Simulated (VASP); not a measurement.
# Native point defects of HfB2, part 4 of 6

Which native defect is cheapest in HfB2, and how does that change with the growth condition? The start is a cell from a database of measured crystal structures.

VASP 6.6.1, plane waves and PAW; the level of theory is named at each step.

So far. Step 5 (Reference Hf): The run ended after 4 ionic steps, 0.105 eV below its first step, once forces and stress met EDIFFG = -0.02. Step 5 (Reference Hf): Energy at zero smearing: -21.49814 eV.

## 6. The defect cell, 53 atoms, defect Hf vacancy

This step: LDA; plane waves and PAW (Hf, B) (VASP 6.6.1).

System of this step: Hf17B36. The cell holds 53 atoms: 17 Hf and 36 B. Cell: a = 9.314 Å, b = 9.314 Å, c = 6.867 Å, α = 90.0°, β = 90.0°, γ = 120.0°. It derives from HfB2. Nearest the centre at fractional (0.000, 0.000, 0.000): B30 at 2.48 Å, B31 at 2.48 Å, B40 at 2.48 Å, B41 at 2.48 Å, B34 at 2.48 Å, B36 at 2.48 Å, B35 at 2.48 Å, B37 at 2.48 Å.

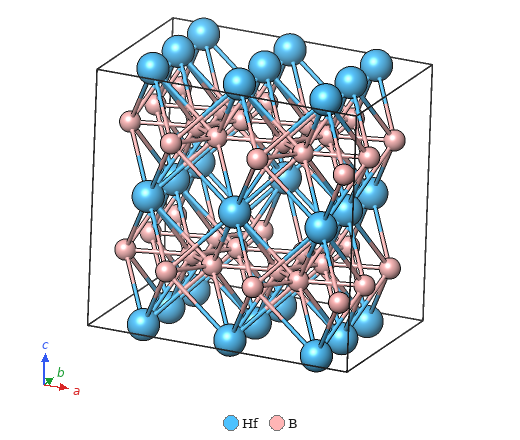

The cell of this step (hafnium blue, boron pink). Some periodic images of atoms are drawn too.

The host is treated as a metal, since its gap is under 0.3 eV or closed. The run keeps 24 symmetry operations, which cuts the number of k-points but bars distortions that break them. The atoms relax at the host's fixed cell.

Input file INCAR:

```
SYSTEM = Hf17B36
PREC = Normal
ENCUT = 320
EDIFF = 1E-05
NELM = 120
ISMEAR = 1
SIGMA = 0.2
LREAL = Auto
ALGO = Fast
GGA = CA
NBANDS = 128
LASPH = .TRUE.
LORBIT = 11
LWAVE = .FALSE.
LCHARG = .TRUE.
KPAR = 4
NCORE = 2
IBRION = 2
NSW = 50
ISIF = 2
EDIFFG = -0.03
POTIM = 0.4
MAXMIX = 40
ISYM = 2
```

Input file POSCAR:

```
Hf17B36
1.0
    9.3136579155      0.0000000000      0.0000000000
   -4.6568289576      8.0658643569      0.0000000000
    0.0000000000      0.0000000000      6.8667089376
Hf B
17 36
Direct
    0.0000000000      0.0000000000      0.5000000000
    0.0000000000      0.3333333300      0.0000000000
    0.0000000000      0.3333333300      0.5000000000
    0.0000000000      0.6666666700      0.0000000000
    0.0000000000      0.6666666700      0.5000000000
    0.3333333300      0.0000000000      0.0000000000
    0.3333333300      0.0000000000      0.5000000000
    0.3333333300      0.3333333300      0.0000000000
    0.3333333300      0.3333333300      0.5000000000
    0.3333333300      0.6666666700      0.0000000000
    0.3333333300      0.6666666700      0.5000000000
    0.6666666700      0.0000000000      0.0000000000
    0.6666666700      0.0000000000      0.5000000000
    0.6666666700      0.3333333300      0.0000000000
    0.6666666700      0.3333333300      0.5000000000
    0.6666666700      0.6666666700      0.0000000000
    0.6666666700      0.6666666700      0.5000000000
    0.2222222200      0.1111111100      0.2500000000
    0.2222222200      0.1111111100      0.7500000000
    0.2222222200      0.4444444400      0.2500000000
    0.2222222200      0.4444444400      0.7500000000
    0.2222222200      0.7777777800      0.2500000000
    0.2222222200      0.7777777800      0.7500000000
    0.5555555600      0.1111111100      0.2500000000
    0.5555555600      0.1111111100      0.7500000000
    0.5555555600      0.4444444400      0.2500000000
    0.5555555600      0.4444444400      0.7500000000
    0.5555555600      0.7777777800      0.2500000000
    0.5555555600      0.7777777800      0.7500000000
    0.8888888900      0.1111111100      0.2500000000
    0.8888888900      0.1111111100      0.7500000000
    0.8888888900      0.4444444400      0.2500000000
    0.8888888900      0.4444444400      0.7500000000
    0.8888888900      0.7777777800      0.2500000000
    0.8888888900      0.7777777800      0.7500000000
    0.1111111100      0.2222222200      0.2500000000
    0.1111111100      0.2222222200      0.7500000000
    0.1111111100      0.5555555600      0.2500000000
    0.1111111100      0.5555555600      0.7500000000
    0.1111111100      0.8888888900      0.2500000000
    0.1111111100      0.8888888900      0.7500000000
    0.4444444400      0.2222222200      0.2500000000
    0.4444444400      0.2222222200      0.7500000000
    0.4444444400      0.5555555600      0.2500000000
    0.4444444400      0.5555555600      0.7500000000
    0.4444444400      0.8888888900      0.2500000000
    0.4444444400      0.8888888900      0.7500000000
    0.7777777800      0.2222222200      0.2500000000
    0.7777777800      0.2222222200      0.7500000000
    0.7777777800      0.5555555600      0.2500000000
    0.7777777800      0.5555555600      0.7500000000
    0.7777777800      0.8888888900      0.2500000000
    0.7777777800      0.8888888900      0.7500000000
```

Input file KPOINTS:

```
Automatic mesh
0
Gamma
3 3 4
0 0 0
```

PAW data sets: Hf and B (LDA family, release 64).

The run is started by

```bash
mpirun -np 8 vasp_std
```

The program printed:

```text
[banner, memory and clock lines left out]
running    8 mpi-ranks, on    1 nodes
 distrk:  each k-point on    2 cores,    4 groups
 distr:  one band on    2 cores,    1 groups

 POSCAR found type information on POSCAR HfB
 POSCAR found :  2 types and      53 ions
 LDA part: xc-table for (Slater(with rela. corr.)+CA(PZ))
 , standard interpolation
 POSCAR, INCAR and KPOINTS ok, starting setup
 FFT: planning ... GRIDC
 FFT: planning ... GRID_SOFT
 FFT: planning ... GRID
 WAVECAR not read
 entering main loop
       N       E                     dE             d eps       ncg     rms          rms(c)
DAV:   1     0.137035217514E+03    0.13704E+03   -0.56385E+04  2328   0.825E+02
DAV:   2    -0.518684772563E+03   -0.65572E+03   -0.62316E+03  2888   0.176E+02
DAV:   3    -0.550929279804E+03   -0.32245E+02   -0.31516E+02  2928   0.385E+01
DAV:   4    -0.551598881128E+03   -0.66960E+00   -0.66509E+00  2904   0.537E+00
DAV:   5    -0.551616777791E+03   -0.17897E-01   -0.17862E-01  2952   0.800E-01    0.899E+01
RMM:   6    -0.508682233063E+03    0.42935E+02   -0.89311E+01  2305   0.158E+01    0.511E+01
RMM:   7    -0.508499390042E+03    0.18284E+00   -0.95999E+01  2304   0.155E+01    0.719E+00
RMM:   8    -0.505989258441E+03    0.25101E+01   -0.22493E+01  2304   0.878E+00    0.578E+00
RMM:   9    -0.505778708629E+03    0.21055E+00   -0.11540E+00  2325   0.275E+00    0.926E-01
RMM:  10    -0.505782071685E+03   -0.33631E-02   -0.36583E-01  2315   0.112E+00    0.110E+00
RMM:  11    -0.505770962458E+03    0.11109E-01   -0.73864E-02  2323   0.530E-01    0.224E-01
RMM:  12    -0.505772303174E+03   -0.13407E-02   -0.18608E-02  2371   0.245E-01    0.883E-02
RMM:  13    -0.505772525845E+03   -0.22267E-03   -0.23167E-03  2413   0.904E-02    0.438E-02
RMM:  14    -0.505772529260E+03   -0.34152E-05   -0.65506E-04  2506   0.423E-02    0.257E-02
RMM:  15    -0.505772535868E+03   -0.66082E-05   -0.14229E-04  2303   0.196E-02    0.992E-03
RMM:  16    -0.505772537485E+03   -0.16165E-05   -0.18915E-05  1612   0.791E-03
   1 F= -.50577254E+03 E0= -.50577408E+03  d E =-.505773E+03
 curvature:   0.00 expect dE= 0.000E+00 dE for cont linesearch  0.000E+00
 trial: gam= 0.00000 g(F)=  0.136E+00 g(S)=  0.000E+00 ort = 0.000E+00 (trialstep = 0.100E+01)
 search vector abs. value=  0.136E+00
 bond charge predicted
       N       E                     dE             d eps       ncg     rms          rms(c)
DAV:   1    -0.505863333677E+03   -0.90798E-01   -0.57541E+00  2600   0.516E+00    0.826E-01
RMM:   2    -0.505859930521E+03    0.34032E-02   -0.10980E-01  2304   0.779E-01    0.443E-01
RMM:   3    -0.505859148399E+03    0.78212E-03   -0.19385E-02  2345   0.287E-01    0.550E-01
RMM:   4    -0.505859437852E+03   -0.28945E-03   -0.61766E-03  2325   0.150E-01    0.282E-01
RMM:   5    -0.505859084496E+03    0.35336E-03   -0.13559E-03  2338   0.727E-02    0.120E-01
RMM:   6    -0.505859038818E+03    0.45677E-04   -0.10229E-03  2304   0.552E-02    0.204E-02
RMM:   7    -0.505859035029E+03    0.37889E-05   -0.14043E-04  2316   0.254E-02    0.302E-02
RMM:   8    -0.505859037221E+03   -0.21918E-05   -0.40635E-05  1804   0.106E-02
   2 F= -.50585904E+03 E0= -.50586082E+03  d E =-.864997E-01
[...]
3 F= -.50586614E+03 E0= -.50586810E+03  d E =-.936052E-01
[...]
4 F= -.50586615E+03 E0= -.50586809E+03  d E =-.936095E-01
 curvature:  -0.68 expect dE=-0.505E-02 dE for cont linesearch -0.804E-05
 trial: gam= 0.04558 g(F)=  0.747E-02 g(S)=  0.000E+00 ort = 0.127E-02 (trialstep = 0.107E+01)
 search vector abs. value=  0.787E-02
 bond charge predicted
       N       E                     dE             d eps       ncg     rms          rms(c)
DAV:   1    -0.505871735705E+03   -0.55809E-02   -0.34635E-01  2496   0.150E+00    0.307E-01
RMM:   2    -0.505871487270E+03    0.24844E-03   -0.91360E-03  2305   0.222E-01    0.537E-01
RMM:   3    -0.505871092021E+03    0.39525E-03   -0.32598E-03  2305   0.112E-01    0.934E-02
RMM:   4    -0.505870879371E+03    0.21265E-03   -0.54712E-04  2306   0.507E-02    0.588E-02
RMM:   5    -0.505870863727E+03    0.15644E-04   -0.21529E-04  2309   0.274E-02    0.158E-02
RMM:   6    -0.505870866555E+03   -0.28287E-05   -0.46407E-05  2037   0.132E-02
   5 F= -.50587087E+03 E0= -.50587268E+03  d E =-.471955E-02
 trial-energy change:   -0.004720  1 .order   -0.004699   -0.008075   -0.001323
 step:   1.2825(harm=  1.2825)  dis= 0.00466  next Energy=  -505.870975 (dE=-0.483E-02)
 reached required accuracy - stopping structural energy minimisation
```

Run time: 87 s. Hardware: 8 MPI ranks of Intel Xeon 6975P-C (Granite Rapids), shared host; peak memory 1.9 GiB.

OUTCAR, selected parts (step 6):

```text
   NELECT =     176.0000    total number of electrons

 E-fermi :   7.2483

 k-point     1 :       0.0000    0.0000    0.0000
  band No.  band energies     occupation
    ...
     85       6.5259      2.00000
     86       6.5259      2.00000
     87       6.5948      2.00004
     88       6.8571      2.01838
     89       6.8573      2.01843
     90       8.4717     -0.00000
     91       8.4717     -0.00000
     92       9.1233     -0.00000
     93       9.1233     -0.00000
     94       9.7823     -0.00000
    ...

  Total       -8.5618275     -8.5618275     -4.6363175     -0.0000000      0.0000000      0.0000000
  in kB      -26.5923808    -26.5923808    -14.4000472     -0.0000000      0.0000000      0.0000000
  external PRESSURE =     -22.5282696 kB  Pullay stress =       0.0000000 kB

 POSITION                                       TOTAL-FORCE (eV/Angst)
 -----------------------------------------------------------------------------------
      0.00000      0.00000      3.43335        -0.000000     -0.000000      0.000000
     -1.53664      2.66154      0.00000        -0.010208      0.017681      0.000000
     -1.54833      2.68178      3.43335         0.005540     -0.009595      0.000000
     -3.12019      5.40432      0.00000         0.010208     -0.017681      0.000000
     -3.10850      5.38408      3.43335        -0.005540      0.009595      0.000000
      3.07329      0.00000      0.00000         0.020416     -0.000000      0.000000
      3.09666      0.00000      3.43335        -0.011080     -0.000000      0.000000
      1.53664      2.66154      0.00000         0.010208      0.017681      0.000000
      1.54833      2.68178      3.43335        -0.005540     -0.009595      0.000000
     -0.00000      5.37724      0.00000        -0.000000     -0.000000      0.000000
     -0.00000      5.37724      3.43335        -0.000000     -0.000000      0.000000
      6.24037      0.00000      0.00000        -0.020416     -0.000000      0.000000
      6.21700      0.00000      3.43335         0.011080     -0.000000      0.000000
      4.65683      2.68862      0.00000        -0.000000     -0.000000      0.000000
      4.65683      2.68862      3.43335        -0.000000     -0.000000      0.000000
      3.12019      5.40432      0.00000        -0.010208     -0.017681      0.000000
      3.10850      5.38408      3.43335         0.005540      0.009595      0.000000
      1.53770      0.88779      1.71028        -0.015555     -0.008981     -0.018552
      1.53770      0.88779      5.15643        -0.015555     -0.008981      0.018552
      0.00000      3.57779      1.72033        -0.000000     -0.020845     -0.000488
      0.00000      3.57779      5.14638        -0.000000     -0.020845      0.000488
     -1.55837      6.27697      1.72033        -0.018052      0.010422     -0.000488
     -1.55837      6.27697      5.14638        -0.018052      0.010422      0.000488
      4.65683      0.89423      1.71647         0.000000      0.010257     -0.010721
[...]
-----------------------------------------------------------------------------------
    total drift:                                0.000000      0.000000      0.000000

  FREE ENERGIE OF THE ION-ELECTRON SYSTEM (eV)
  ---------------------------------------------------
  free  energy   TOTEN  =      -505.8708665553 eV

  energy  without entropy=     -505.8762981883  energy(sigma->0) =     -505.87267710

[... 8 parts as in an earlier step ...]

[... 10 further parts left out ...]
```

The steps of the relaxation:

| step | energy less that of the first step (eV) | largest force (eV/Å) |
| --- | --- | --- |
| 1 | 0.0000 | 0.6232 |
| 2 | -0.0865 | 0.1337 |
| 3 | -0.0936 | 0.0827 |
| 4 | -0.0936 | 0.0859 |
| 5 | -0.0983 | 0.0258 |

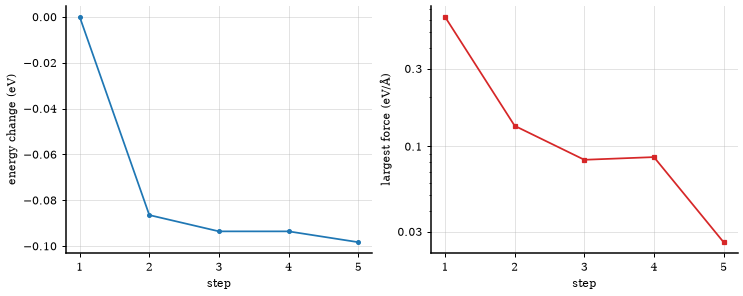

Energy and largest force along the relaxation.

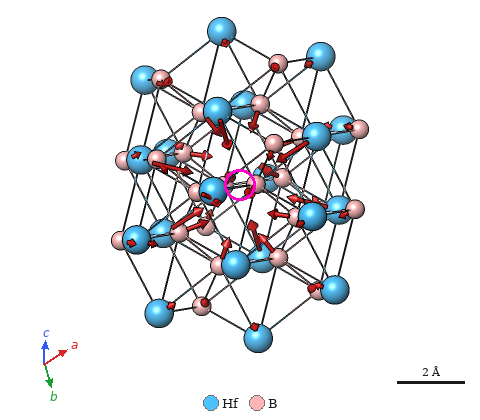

Displacements in the relaxation near the centre, exaggerated; the longest in the cell stands for 0.03 Å. A ring marks the centre wherever it is empty.

The atoms that moved most (Å):

```csv
atom,dx,dy,dz,length
Hf6,-0.031,0.000,0.000,0.031
Hf12,0.031,0.000,0.000,0.031
Hf8,-0.016,-0.027,0.000,0.031
Hf2,0.016,-0.027,0.000,0.031
Hf16,0.016,0.027,0.000,0.031
Hf4,-0.016,0.027,0.000,0.031
B52,0.015,0.008,-0.006,0.018
B53,0.015,0.008,0.006,0.018
```

Numbers from this step:

| Quantity | Value |
| --- | --- |
| electronic cycles | 37 |
| electrons | 176 |
| free energy (TOTEN) | -505.8709 eV |
| energy at zero smearing | -505.8727 eV |
| Fermi energy | 7.248 eV |

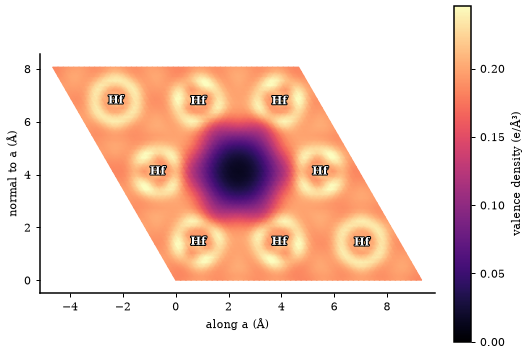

Valence density in the ab plane at fractional z = 0.000, through the centre, with atoms of Hf within 0.45 Å of it. It is the smooth field of the valence electrons, not physical close to the nuclei.

The run ended after 5 ionic steps, 0.098 eV below its first step, once the forces on the free atoms met EDIFFG = -0.03.

The 12 first neighbours (B) lie 2.48 Å from the site in the perfect crystal and 2.47 Å on average after the relaxation (-0.7 %).

## 7. This defect's formation energies, 53 atoms, defect vacancy, element Hf

This step: point defect, LDA; plane waves and PAW (VASP 6.6.1).

No new run; the numbers come from the runs before.

Numbers from this step:

| Quantity | Value |
| --- | --- |
| formation energy of the neutral defect | 5.552 eV |
| host formation enthalpy | -1.112 eV/atom |

Formation energy:

```
formation energy (eV)  largest move (Å)
                5.552           0.03127
```

E_f is E(defect cell) less E(perfect cell), corrected for the atoms exchanged with their references.

References, in eV an atom: B -7.463 (crystal R-3m) and Hf -10.749 (crystal P6_3/mmc). They were run at the supercell's cutoff and functional, without U, and count each element from its own phase.

[end of part 4 of 6]

[Lines on the potential files, build, host, timing and source positions are cut from VASP's logs without a mark.]

[Logs are printed without paths, hosts, clocks, repeated set-up lines and the standing remarks that a program may print on its own settings, such as how far it seeks lower states.]

[Hosts, paths, dates, database ids (printed as entryN), source tags and the programs' standing remarks are cut or masked in the printed files.]

[Runs that stopped without an error message from VASP are left out.]

[In band tables of VASP the shares of atoms and orbitals are scaled to a sum of 1 inside the atoms' spheres.]
